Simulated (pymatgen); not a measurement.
# Replacing K by Rb in K₃CoF₆: what the powder lines tell

K₃CoF₆, cubic, space group Fm3̄m (No. 225), a = 8.553 Å (computed by DFT). Kinematic patterns for neutrons of 1.1545 Å, with 40 % of the K atoms replaced at random by Rb. Each pattern is scaled to its strongest line.

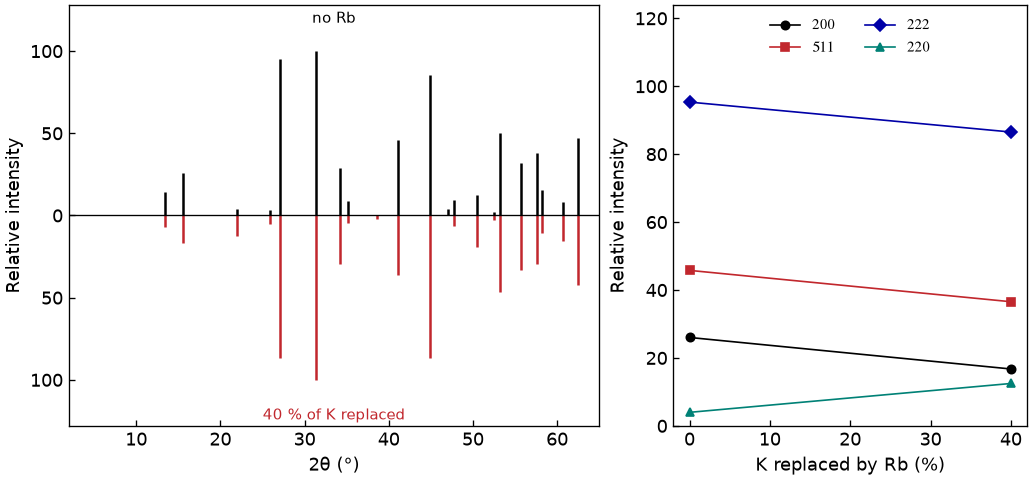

(200) at 15.52° changes most, from 26 % of the strongest line to 17 %. For neutrons K has a scattering length of 3.7 fm and Rb one of 7.1 fm, so the site's average goes to 5.0 fm. The cell was kept fixed, so the lines stay where they are; in a real solid solution the lattice constants would change too and shift them. The run says nothing on whether this crystal structure is the stable one.

Measured cost of the runs behind these results (pymatgen, neutron powder pattern, K3CoF6): 2 runs, 2.9 to 3.1 s each, on 1 thread of Arm Neoverse N1, shared host.
